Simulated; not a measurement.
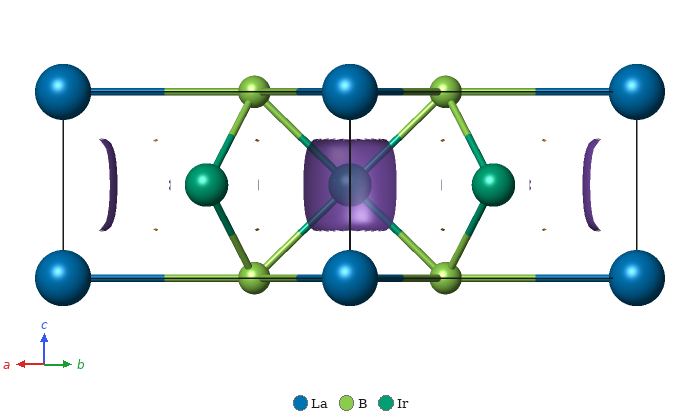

Figure 1: LaB2Ir3. Density of the crystal less the densities of its La sublattice and of the rest (B and Ir), each computed alone with the atoms in place (the rest with spin, the La sublattice without): orange surfaces at +0.04 and purple ones at −0.04 e/Å³, in the conventional cell seen along [110] (the regions close to the nuclei are left out). Cores are masked to 1.0 Å (La), 0.7 Å (B) and 0.9 Å (Ir).

Space group P6/mmm; the calculation finds a residual pressure of about 4 GPa at this fixed cell.

The calculation used an electronic-structure code, DFT PBE, scalar-relativistic, plane waves, PAW.

Core electrons are frozen (PAW), so the fields are smoothed inside the atomic spheres.

Input

```
crystal:
  lattice:
    - [5.543, 0.0, 0.0]
    - [-2.7715, 4.8003788132, 0.0]
    - [0.0, 0.0, 3.116]
  atoms:
    - { symbol: La, position: [0.0, 0.0, 0.0] }
    - { symbol: B, position: [0.3333333333, 0.6666666667, 0.0] }
    - { symbol: B, position: [0.6666666667, 0.3333333333, 0.0] }
    - { symbol: Ir, position: [0.5, 0.0, 0.5] }
    - { symbol: Ir, position: [0.5, 0.5, 0.5] }
    - { symbol: Ir, position: [0.0, 0.5, 0.5] }
basis:
  ecutwfc: 420
  fft_grid_basis: typed
kpoints:
  mp_grid: { grid: [9, 9, 12] }
hamiltonian:
  xc: pbe
scf:
  occupations: { method: gaussian, width: 0.05 }
output:
  forces: true
  stress: true
  eigenvalues: true
  bader: true
  write_density: true
  volumetric_format: npy
  elf: true
```

Command:

```sh
dft run input.yaml --threads 2 --pin off --max-ram 4096MiB --backend cpu --events-out ev --progress --plain --runs-dir out
```

The picture shows the conventional cell (a = 5.54 Å, b = 5.54 Å, c = 3.12 Å, α = 90.00°, β = 90.00°, γ = 120.00°).

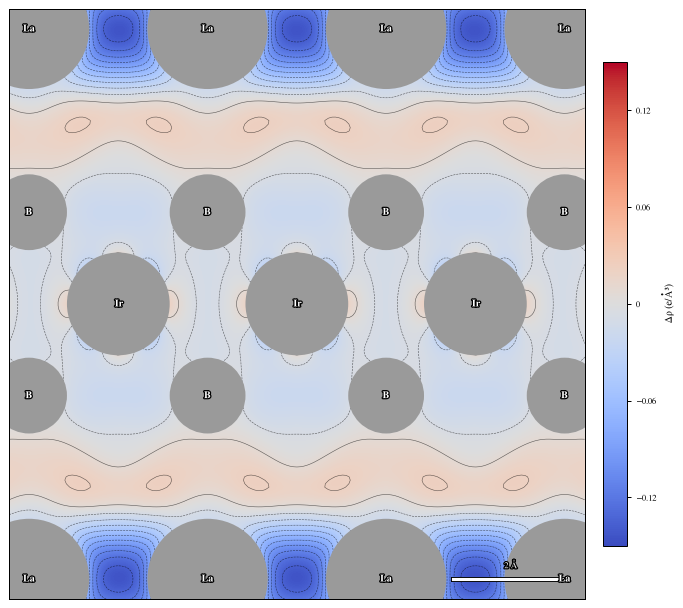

Second picture: a map on the (110) plane of the conventional cell, with grey discs over the atomic cores.

Q: What does the difference density show?

A: Over the whole cell, outside the masked cores, the largest gain, 0.04 e/Å³, lies 1.3 Å from an iridium nucleus and 1.9 Å from a lanthanum one, and the largest loss, 0.14 e/Å³, lies 1.6 Å from a lanthanum nucleus.
- About 0.7 e is rearranged for each La atom.
- By Bader's partition La carries +1.49 e, so it gives electrons to the rest. Among metals such charges hang on how the charge between the atoms is shared out.

Q: What is E(crystal) − E(La sublattice) − E(rest) for each La atom?

A: E(crystal) − E(La sublattice) − E(rest) is −7.4 eV for each La atom (negative: bound). The references are the frozen sublattices, not the elements, so this isn't a formation energy. A moment in a sublattice run without spin would make it less negative.

Timing: 3 timed runs behind this needed 4.8 to 56 s of wall time each, on 2 threads of Arm Neoverse V1. The hosts were shared, and the program was a development build.
